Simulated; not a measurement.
## Single-point calculation, with input and output: NaMnCl₃

System: NaMnCl₃ (R-3, 10 atoms in the cell).
Method: DFT PBE+D3(BJ), scalar-relativistic, plane waves, PAW, spin-polarised.

The structure derives from an entry of the Crystallography Open Database. Figures and captions count atoms from 1; the log counts them from 0 in places.

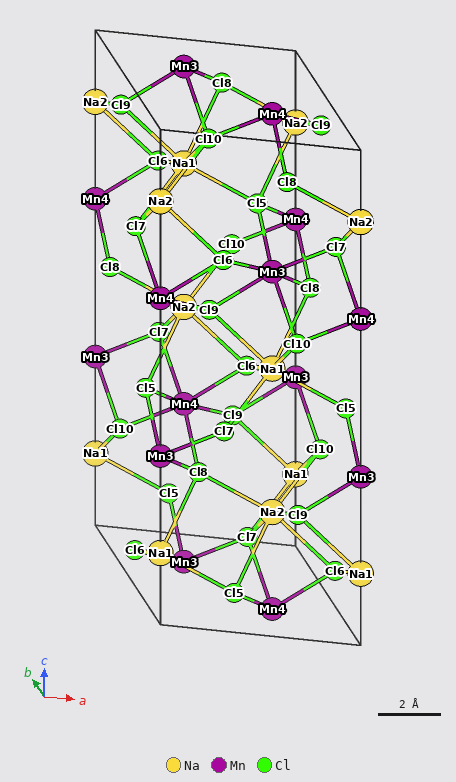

**Figure 1.** The structure as given in the input (ball-and-stick view of the cell 3 times as large as that of the calculation, set on its symmetry axes, seen at an oblique angle; atoms are numbered from 1 in the order of the input).

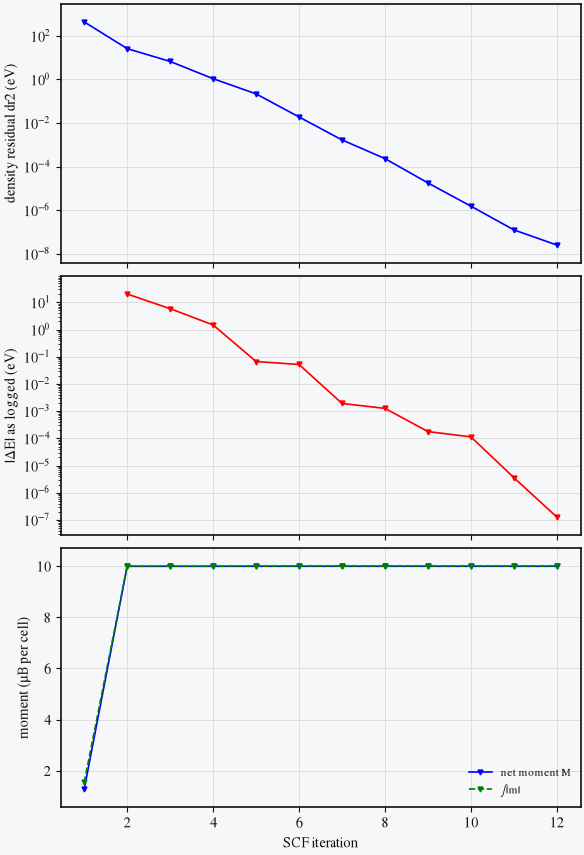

**Figure 2.** Convergence of the self-consistent field: density residual dr2, size of the energy change and magnetic moment against the SCF iteration. The residual falls at every step. The net moment goes from 1.3 to 10.0 μB per cell.

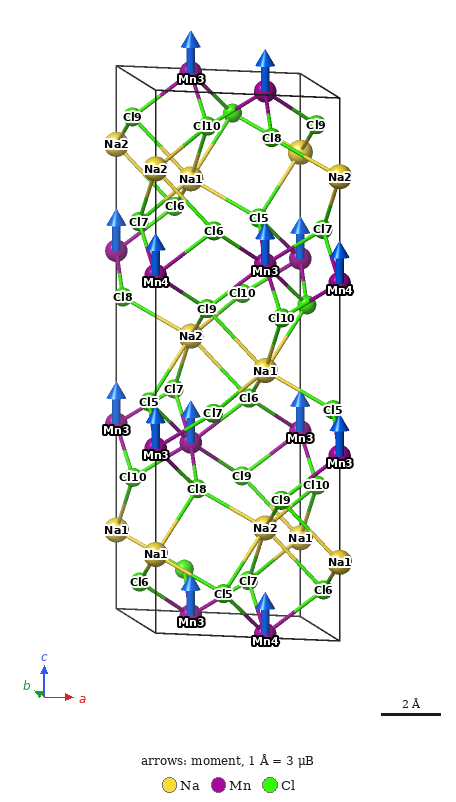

**Figure 3.** Magnetic moments of the sites as blue arrows (ball-and-stick view of the cell 3 times as large as that of the calculation, set on its symmetry axes, seen slightly off an axis; atoms are numbered from 1 in the order of the input); small moments hardly show. The run is collinear, so the axis drawn is arbitrary. Site moments: Mn3, Mn4 (4.37 μB); all 6 Cl atoms (0.07 μB). They are counted near the atoms and needn't add up to the moment of the cell.

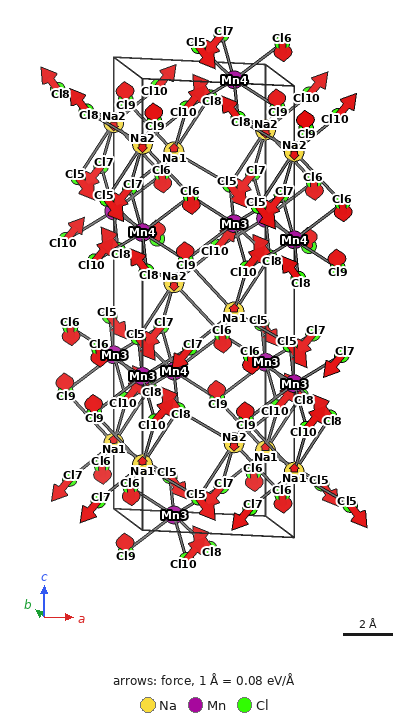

**Figure 4.** Forces on the atoms as red arrows (ball-and-stick view of the cell 3 times as large as that of the calculation, set on its symmetry axes, seen slightly off an axis; bonded neighbours outside the cell are drawn too; atoms are numbered from 1 in the order of the input). The largest act on all 6 Cl atoms (0.10 eV/Å). The geometry is not a stationary point of this energy.

The input that produced these results follows, with the program's output.

**The input**
```yaml
crystal:
  lattice:
    - [3.2955, 1.9026578121, 6.209]
    - [-3.2955, 1.9026578121, 6.209]
    - [0.0, -3.8053156242, 6.209]
  atoms:
    - { symbol: Na, position: [0.1449, 0.1449, 0.1449] }
    - { symbol: Na, position: [0.8551, 0.8551, 0.8551] }
    - { symbol: Mn, position: [0.3407, 0.3407, 0.3407], spin: 4.0 }
    - { symbol: Mn, position: [0.6593, 0.6593, 0.6593], spin: 4.0 }
    - { symbol: Cl, position: [0.449, 0.7169, 0.0672] }
    - { symbol: Cl, position: [0.0672, 0.449, 0.7169] }
    - { symbol: Cl, position: [0.7169, 0.0672, 0.449] }
    - { symbol: Cl, position: [0.551, 0.2831, 0.9328] }
    - { symbol: Cl, position: [0.9328, 0.551, 0.2831] }
    - { symbol: Cl, position: [0.2831, 0.9328, 0.551] }
basis:
  ecutwfc: 420
kpoints:
  mp_grid: { grid: [3, 3, 3] }
hamiltonian:
  xc: pbe
  dispersion: d3bj
scf:
  occupations: { method: gaussian, width: 0.1 }
  lower_state_search: "off"
output:
  forces: true
  stress: true
  eigenvalues: true
  populations: true
magnetization:
  spin_polarized: true
```

Launch command:
```bash
dft run input.yaml --threads 2 --pin off --max-ram 5120MiB --backend cpu --events-out ev --progress --plain --runs-dir out
```

**The program's output**
```
Engine: dft, x86_64-unknown-linux-gnu
Pseudopotentials: kind: paw
Pseudopotential: Na, paw, valence charge 9, recommended cutoff 420 eV (normal), Na.paw
Pseudopotential: Mn, paw, valence charge 15, recommended cutoff 420 eV (normal), Mn.paw
Pseudopotential: Cl, paw, valence charge 7, recommended cutoff 420 eV (normal), Cl.paw
Functional definition: PBE
  parameter kappa = 0.804
  parameter beta = 0.06672455060314922
  exchange = pbe_x(kappa = kappa, mu = beta*pi^2/3)
  correlation = pbe_c(beta = beta)
Crystal: 10 atoms, lattice volume = 233.590 Å³
Basis set: ecut = 420 eV, 4497 PW (Γ), exchange–correlation on 100×100×100 points (8 copies of the dense FFT grid, shifted against one another)
Bands: 59, of which v1, the nominal top of the filled ones, is band 45 counted from 1 (44 counted from 0)
Symmetry: 6 space group operations
Space group: R-3 (ITA 148), of the structure as read, at distance tolerance 6.2e-5 Å
Magnetic group: BNS 148.17 (UNI 1247), of the structure as read, at distance tolerance 6.2e-5 Å
k-points: 6 of 27
Non-local potential: Na, projectors of the file, l = 0: 3, l = 1: 2, l = 2: 1
Non-local potential: Mn, projectors of the file, l = 0: 3, l = 1: 2, l = 2: 3, l = 3: 1
Non-local potential: Cl, projectors of the file, l = 0: 2, l = 1: 2, l = 2: 2
PAW form: soft (Blöchl's): semilocal exchange-correlation on the pseudo side does not see the compensation charge
PAW one-centre angular grid: Na, 110 points (default); XC on 64 Gauss nodes
PAW one-centre angular grid: Mn, 590 points (default); XC on 64 Gauss nodes
PAW one-centre angular grid: Cl, 110 points (default); XC on 64 Gauss nodes
Initial density: superposition of atomic densities (chi_scale 0.1, normalization cell, long waves kept (reshape's long-wave potential 0.01 eV rms))
Starting moments: Σ|m| = 8 μB on 2 of 10 sites
Initial wavefunctions: pseudopotential atomic-orbital guess
Functional: x = pbe(κ = 0.804, μ = 0.2195149727645171), c = pbe(β = 0.06672455060314922)
SCF iter   1: F=—  HF=-17290.847628 eV  |F-HF|=—  |Δ(HF+E_count)|=         —  Δρ=2.95e-1 (↑9.36e-2 ↓2.95e-1)  dr2=4.36e2  dr2_m=2.44e1  M=1.277 μB ∫|m|=1.543 μB  β_m=0.30  ethr=3.10e-3  ⟨swp⟩=6.4  Hψ=2665  notcnv=0  defer=17
preconditioner: auto → Kerker (q_TF=auto, 2.327 Å⁻¹)  [metal: Δε(μ)=0.011 eV  Ē_g=9.748 eV  σ=0.100 eV  W_gap=0.06  n_scr=58 (ndim 8)  ℏωp=18.5 eV  f_vac=0.035  D(μ)=16.90/eV (n_scr^D=192)]
spin=Collinear: Kerker preconditioning applied to the charge; magnetization (m = ρ↑ − ρ↓) channel mixes plain (no charge-response kernel on spin).
SCF iter   2: F=—  HF=-17270.633305 eV  |F-HF|=—  |Δ(HF+E_count)|=    2.02e1  Δρ=7.11e-2 (↑5.88e-2 ↓7.11e-2)  dr2=2.59e1  dr2_m=4.80e-1  M=10.000 μB ∫|m|=10.000 μB  β_m=0.30  ethr=3.10e-3  ⟨swp⟩=6.0  Hψ=1915  notcnv=0  defer=46
preconditioner: auto → Resta (q_TF=auto, 2.327 Å⁻¹)  ε∞=3.9  [insulator: Δε(μ)=0.136 eV  Ē_g=10.864 eV  σ=0.100 eV  W_gap=0.50  n_scr=58 (ndim 8)  ℏωp=18.5 eV  f_vac=0.025  D(μ)=0.84/eV (n_scr^D=0)  ε∞_Penn≈3.9]
spin=Collinear: Resta preconditioning applied to the charge; magnetization (m = ρ↑ − ρ↓) channel mixes plain (no charge-response kernel on spin).
SCF iter   3: F=—  HF=-17264.815093 eV  |F-HF|=—  |Δ(HF+E_count)|=    5.82e0  Δρ=4.95e-2 (↑1.85e-2 ↓4.95e-2)  dr2=6.68e0  dr2_m=1.02e0  M=10.000 μB ∫|m|=10.000 μB  β_m=0.30  ethr=3.10e-3  ⟨swp⟩=3.5  Hψ=1621  notcnv=0  defer=67
Mixer restart at iter 3: flushing history
spin-set hold released at iteration 3 (the charge has settled, or the pull on large starting moments outlasts its swing): the magnetisation degrees of freedom join the quasi-Newton model from the next iteration; the mixer history was flushed
SCF iter   4: F=—  HF=-17263.344512 eV  |F-HF|=—  |Δ(HF+E_count)|=    1.47e0  Δρ=2.98e-2 (↑1.70e-2 ↓2.98e-2)  dr2=1.08e0  dr2_m=1.01e0  M=10.000 μB ∫|m|=10.000 μB  β_m=0.42  ethr=3.10e-3  ⟨swp⟩=3.1  Hψ=1490  notcnv=0  defer=70
SCF iter   5: F=—  HF=-17263.411073 eV  |F-HF|=—  |Δ(HF+E_count)|=   6.66e-2  Δρ=1.22e-2 (↑1.02e-2 ↓1.22e-2)  dr2=2.17e-1  dr2_m=2.38e-1  M=10.000 μB ∫|m|=10.002 μB  β_m=0.60  ethr=1.20e-3  ⟨swp⟩=3.6  Hψ=1199  notcnv=0  defer=67
SCF iter   6: F=—  HF=-17263.462877 eV  |F-HF|=—  |Δ(HF+E_count)|=   5.18e-2  Δρ=1.16e-3 (↑1.03e-3 ↓1.16e-3)  dr2=1.89e-2  dr2_m=1.05e-4  M=10.000 μB ∫|m|=10.006 μB  β_m=0.78  ethr=2.41e-4  ⟨swp⟩=3.0  Hψ=1263  notcnv=0  defer=67
SCF iter   7: F=—  HF=-17263.464791 eV  |F-HF|=—  |Δ(HF+E_count)|=   1.91e-3  Δρ=6.31e-4 (↑4.96e-4 ↓6.31e-4)  dr2=1.67e-3  dr2_m=4.42e-4  M=10.000 μB ∫|m|=10.007 μB  β_m=0.89  ethr=2.10e-5  ⟨swp⟩=2.0  Hψ=976  notcnv=0  defer=67
SCF iter   8: F=—  HF=-17263.466053 eV  |F-HF|=—  |Δ(HF+E_count)|=   1.26e-3  Δρ=1.41e-4 (↑1.41e-4 ↓9.67e-5)  dr2=2.32e-4  dr2_m=3.99e-6  M=10.000 μB ∫|m|=10.007 μB  β_m=0.93  ethr=1.86e-6  ⟨swp⟩=2.2  Hψ=1111  notcnv=0  defer=67
SCF iter   9: F=—  HF=-17263.466230 eV  |F-HF|=—  |Δ(HF+E_count)|=   1.77e-4  Δρ=5.91e-5 (↑4.09e-5 ↓5.91e-5)  dr2=1.77e-5  dr2_m=7.03e-7  M=10.000 μB ∫|m|=10.007 μB  β_m=0.97  ethr=2.58e-7  ⟨swp⟩=2.0  Hψ=1061  notcnv=0  defer=67
SCF iter  10: F=—  HF=-17263.466118 eV  |F-HF|=—  |Δ(HF+E_count)|=   1.13e-4  Δρ=1.23e-5 (↑1.23e-5 ↓1.11e-5)  dr2=1.52e-6  dr2_m=3.15e-8  M=10.000 μB ∫|m|=10.007 μB  β_m=0.98  ethr=1.97e-8  ⟨swp⟩=2.3  Hψ=1197  notcnv=0  defer=67
SCF iter  11: F=—  HF=-17263.466121 eV  |F-HF|=—  |Δ(HF+E_count)|=   3.57e-6  Δρ=5.16e-6 (↑5.16e-6 ↓3.06e-6)  dr2=1.24e-7  dr2_m=5.99e-9  M=10.000 μB ∫|m|=10.007 μB  β_m=0.96  ethr=1.69e-9  ⟨swp⟩=2.0  Hψ=1155  notcnv=0  defer=67
SCF iter  12: F=-17263.466121 eV  HF=-17263.466121 eV  |F-HF|=9.54e-9  |Δ(HF+E_count)|=   1.27e-7  Δρ=1.63e-6 (↑1.55e-6 ↓1.63e-6)  dr2=2.51e-8  dr2_m=2.47e-10  M=10.000 μB ∫|m|=10.007 μB  ethr=1.11e-10  ⟨swp⟩=13.8  Hψ=3320  notcnv=0
SCF 1 converged in 12 iterations: F = -17263.466121 eV  dr2 = 2.51e-8
  greatest PAW one-centre occupation: 1.004 electrons in one spin orbital (limit 2), on the Mn atom at site 3 (counted from 0), in its partial waves of l = 1
SCF converged after 12 iterations
Magnetization: 10.0000 μB (50.0000 up, 40.0000 down)
Absolute magnetization: 10.0067 μB (∫|ρ↑−ρ↓|, with the PAW one-centre terms)
Spin contamination: 0.0132 ħ² per cell (⟨S²⟩ above its minimum at these occupations)
Per-site moments (μB) at R_I (Å): [(0.00535799852821294, 1.121457048667791), (0.0053579985282132415, 1.121457048667791), (4.368633765263437, 1.0392687248907366), (4.368633765263435, 1.0392687248907366), (0.07309674429870823, 1.0392687248907366), (0.07309674429870769, 1.0392687248907369), (0.07309674429870823, 1.0392687248907366), (0.0730967442987084, 1.0392687248907366), (0.07309674429870754, 1.0392687248907369), (0.07309674429870867, 1.0392687248907366)]
Free energy (F): -17263.466121 eV
Harris-Foulkes:  -17263.466121 eV  (|F-HF|=9.54e-9)
Internal energy: -17263.466121 eV  (E = F + TS)
E sigma→0 (E₀):  -17263.466121 eV
Fermi energy:    4.860288 eV
--- Per-component energies (eV) ---
  E_band       = -1312.999362
  E_kinetic    = 1806.750240
  E_local      = -10193.000133  (includes V_loc(G=0)·N_el)
  E_nonlocal   = 910.179234
  E_hartree    = 3981.272874
  E_xc         = -942.379078
  E_vxc        = -1115.484737  (∫ρ·V_xc dr)
  E_paw        = -7099.288808  (= ΣΔE_a)
  E_vpaw       = -683.980110  (= ΣTr[D̂ρ^β])
  E_aug_tail   = 0.000438  (compensation charges beyond the density's cutoff)
  E_ewald      = -5724.758365
  E_disp       = -2.242523  (pairwise vdW)
  E_smearing   = -0.000000  (= −TS)
  E_closure    = -0.000000  (closes the sum)
  Σ components = -17263.466121   (vs F -17263.466121, Δ=0.00e0)
--- Forces (eV/Å), atoms counted from 1 ---
  atom   1  Na    -0.00000000    -0.00000000     0.02961127
  atom   2  Na     0.00000000     0.00000000    -0.02961127
  atom   3  Mn    -0.00000000    -0.00000000     0.00834800
  atom   4  Mn     0.00000000     0.00000000    -0.00834800
  atom   5  Cl     0.06611015    -0.01685130    -0.07225882
  atom   6  Cl    -0.01846142     0.06567872    -0.07225882
  atom   7  Cl    -0.04764873    -0.04882742    -0.07225882
  atom   8  Cl    -0.06611015     0.01685130     0.07225882
  atom   9  Cl     0.01846142    -0.06567872     0.07225882
  atom  10  Cl     0.04764873     0.04882742     0.07225882
  max |Σ_I F_I| component: 2.08e-17 eV/Å
--- Stress (GPa, compression-positive) ---
       -0.990717       0.000000      -0.000000
       -0.000000      -0.990717       0.000000
       -0.000000       0.000000      -1.155116
  P = ⅓ Tr σ = -1.0455 GPa (-10.455 kbar)
--- Band table (eV; the first three rows and the last of 12) ---
  k-point 0 ↑: bands = ["-77.0667", "-77.0666", "-46.9945", "-46.9940", "-45.8243", "-45.8239", "-45.8211", "-45.8211", "-45.8192", "-45.8192", "-18.9232", "-18.9232", "-18.9160", "-18.9128", "-18.9128", "-18.9117", "-11.3075", "-10.7304", "-10.6891", "-10.6891", "-10.5965", "-10.5965", "-1.1090", "-1.0896", "-0.4273", "-0.4273", "-0.1566", "-0.1566", "-0.0553", "0.0757", "0.0757", "0.5343", "0.5343", "0.7279", "1.0861", "1.5409", "1.5409", "1.6942", "1.6942", "1.7651", "2.1306", "2.2375", "2.2593", "2.2593", "2.3935", "2.3935", "3.4526", "3.4526", "3.6817", "3.6817", "7.0307", "9.0713", "9.3562", "10.5964", "10.5964", "10.7898", "11.0010", "11.0010", "11.6754"]
  k-point 1 ↑: bands = ["-77.0667", "-77.0666", "-46.9944", "-46.9941", "-45.8242", "-45.8240", "-45.8211", "-45.8207", "-45.8195", "-45.8191", "-18.9242", "-18.9222", "-18.9155", "-18.9147", "-18.9121", "-18.9112", "-11.1648", "-10.8407", "-10.7058", "-10.6876", "-10.6217", "-10.6157", "-1.1055", "-0.9040", "-0.5100", "-0.3520", "-0.2130", "-0.1986", "-0.0070", "0.1850", "0.2754", "0.4562", "0.7963", "0.9223", "0.9789", "1.2551", "1.3760", "1.4274", "1.6436", "1.7126", "2.0577", "2.2004", "2.2524", "2.3080", "2.3718", "2.5386", "3.3642", "3.4328", "3.5866", "3.6493", "8.1499", "8.7703", "9.8025", "9.8564", "10.3529", "10.4913", "11.2979", "11.4508", "11.5922"]
  k-point 2 ↑: bands = ["-77.0667", "-77.0666", "-46.9944", "-46.9941", "-45.8242", "-45.8240", "-45.8211", "-45.8207", "-45.8195", "-45.8191", "-18.9242", "-18.9221", "-18.9155", "-18.9147", "-18.9120", "-18.9112", "-11.1421", "-10.8065", "-10.7302", "-10.7257", "-10.6459", "-10.5917", "-1.0833", "-0.8485", "-0.5405", "-0.2625", "-0.2313", "-0.1528", "0.0010", "0.2078", "0.3026", "0.5459", "0.7963", "0.8026", "0.9356", "1.1729", "1.2318", "1.4630", "1.6403", "1.6816", "2.0525", "2.1486", "2.2623", "2.3539", "2.4353", "2.4716", "3.3645", "3.4059", "3.5471", "3.6655", "8.3461", "8.8581", "9.8404", "10.0362", "10.3675", "10.5379", "10.9176", "11.4828", "11.7621"]
  k-point 5 ↓: bands = ["-72.1643", "-72.1642", "-46.9916", "-46.9913", "-41.0144", "-41.0140", "-41.0129", "-41.0122", "-41.0105", "-41.0099", "-18.9208", "-18.9189", "-18.9125", "-18.9121", "-18.9090", "-18.9083", "-10.9695", "-10.7558", "-10.6787", "-10.6247", "-10.5086", "-10.4938", "-0.7044", "-0.2885", "-0.1565", "0.0212", "0.2031", "0.3818", "0.4700", "0.7799", "0.7897", "1.0234", "1.1841", "1.2397", "1.3887", "1.4440", "1.4895", "1.6926", "1.7623", "1.8477", "6.0615", "6.0704", "6.2083", "6.2732", "6.3506", "6.3758", "6.8016", "6.8796", "6.9378", "6.9747", "9.6737", "9.7589", "10.2589", "10.5053", "10.6365", "10.8150", "11.6178", "11.8501", "12.0304"]
--- Löwdin populations: 10 sites ---
  site symbol       q [e]    m [muB]
     0     Na      8.3021     0.0075
     1     Na      8.3021     0.0075
     2     Mn     13.8264     4.6552
     3     Mn     13.8264     4.6552
     4     Cl      7.5703     0.1013
     5     Cl      7.5703     0.1013
     6     Cl      7.5703     0.1013
     7     Cl      7.5703     0.1013
     8     Cl      7.5703     0.1013
     9     Cl      7.5703     0.1013
  spilling = 0.003569 (of n_electrons = 90.000000)
```

**Summary**

| quantity | value |
| --- | --- |
| outcome | converged |
| space group (tolerance 0.01 Å) | R-3 (148) |
| electrons treated | 90 |
| free energy | −17263.4661 eV |
| Fermi energy | 4.860 eV |
| gap on the k-point mesh | 2.27 eV |
| net moment of the cell | 10.00 μB |
| integrated absolute moment | 10.01 μB |
| pressure | −1.05 GPa |
| largest force (length of the vector) | 0.099 eV/Å |
| hardware | 2 threads of Intel Xeon @ 2.90GHz (Ice Lake), 16 GiB of memory available, shared host |
| wall time | 8 s (CPU time 14 s) |
| peak memory | 0.69 GiB |

**Notes**

Semilocal DFT without U tends to delocalise the d electrons of such compounds and to underestimate the gap.
